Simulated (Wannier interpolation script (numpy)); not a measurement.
# Where the Berry curvature of MoP sits

MoP in the hexagonal space group P6̄m2; a = 3.223 Å and c = 3.191 Å. PBEsol with spin–orbit coupling in the unnamed code; Wannier functions on 5 × 5 × 4 k-points give the curvature at any point between. The map shows the z component of the Berry curvature of the filled states on the plane through Γ at right angles to z, over one repeat of the reciprocal lattice. Here x lies along a and z along c.

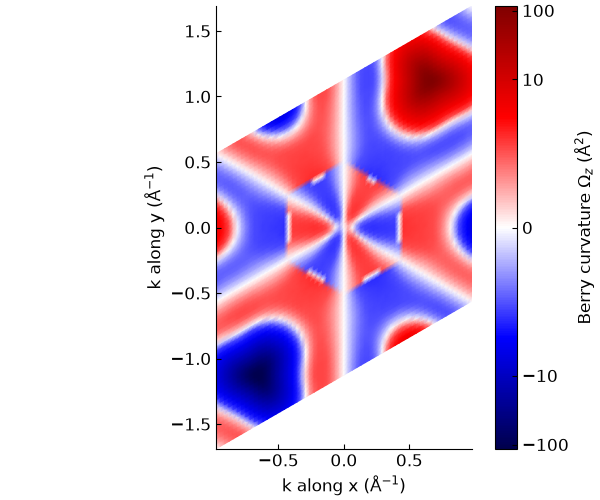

The curvature is very uneven: 3 % of the points hold half of its total size. Sampled on 61 × 61 points, the values run from −115 to 115 Å², and the colour scale is logarithmic away from zero. The points lie 0.038 Å⁻¹ apart; finer structure doesn't show, so thin lines can break up into dashes, and the extremes depend on the spacing. Large values arise where a filled and an empty band nearly touch. The crystal isn't magnetic, so the curvature at −k is the negative of that at k and the sum over the zone vanishes: there is no anomalous Hall effect.

Unless a measurement is named, the values are calculated.

Run time: 2 min on 2 threads of Arm Neoverse N1, shared host (Wannier interpolation script, sums over meshes up to 95×95×76, PBEsol, spin-orbit, MoP, 2 atoms, k-mesh 5×5×4, cutoff 800 eV). The earlier runs whose files it reads are not counted.
